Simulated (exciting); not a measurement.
# The Mg K edge of MgO₂ from the Bethe–Salpeter equation

MgO₂, trigonal, space group R3̄m (No. 166); a = 3.210 Å and c = 10.482 Å. The absorbing Mg atom has six O at 2.11 Å as nearest neighbours. The all-electron program exciting solved the Bethe–Salpeter equation for the Mg K edge on LDA bands, with 14 empty bands on 4 × 4 × 4 k-points and a Lorentzian half width of 0.45 eV. The curves differ in how much of the interaction between the excited electron and the core hole they keep.

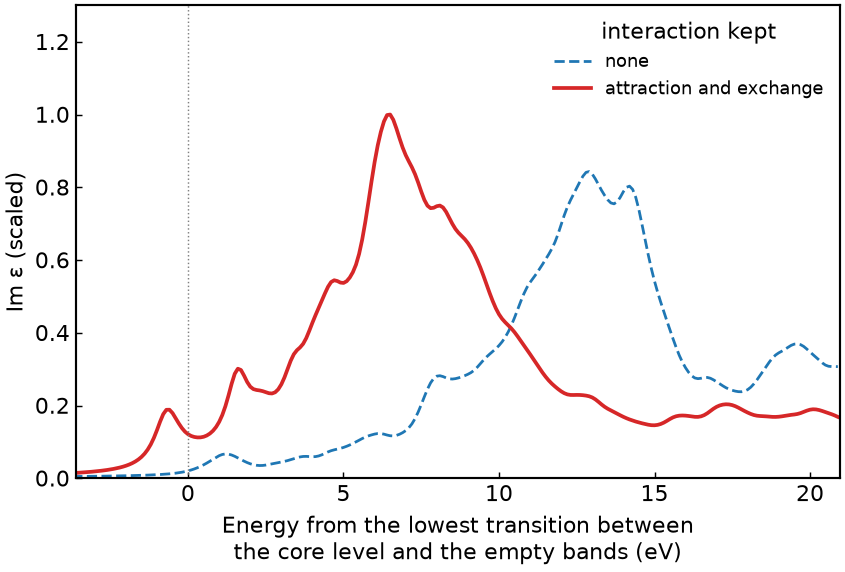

In the range drawn the curve without any interaction is highest at 12.9 and 14.2 eV, the one with the full interaction at 6.5 eV. Of the absorption drawn, the part below 3 eV rises from 3 to 11 %: the attraction between the electron and the hole moves weight down. The small maximum at −0.6 eV lies under the onset: there the electron is bound to the core hole. On 64 k-points such energies aren't converged. Leaving out the exchange part of the interaction changes the curve by at most 1 % of its height. Small wiggles at higher energy come partly from the coarse mesh. Absolute edge energies aren't given, since Kohn–Sham levels miss them by far. The structure is taken as given: this run doesn't tell whether it is the form that the compound takes at room conditions.

Values given without a source come from calculations.

Wall times in the study that this comes from, which may hold more runs than are used here (exciting, LDA, LAPW, MgO2, 3 atoms), on shared hosts:

| run | k-mesh | empty bands | hardware | runs | wall time |
| --- | --- | --- | --- | --- | --- |
| SCF | 5×5×5 | – | 2 MPI ranks of Intel Xeon at 2.70GHz | 2 | 34 to 38 s each |
| core-level BSE | 4×4×4 | 14 | 2 MPI ranks of Intel Xeon at 2.70GHz | 1 | 10 min |
| independent-particle core spectrum, from stored matrix elements | 4×4×4 | 14 | 2 threads of Intel Xeon at 2.70GHz | 1 | 1.5 s |
| core-level BSE without exchange, from stored matrix elements | 4×4×4 | 14 | 2 threads of Intel Xeon at 2.70GHz | 1 | 10 s |

Each time is that of one step. Some steps read the files of earlier runs, which need not all be listed here.
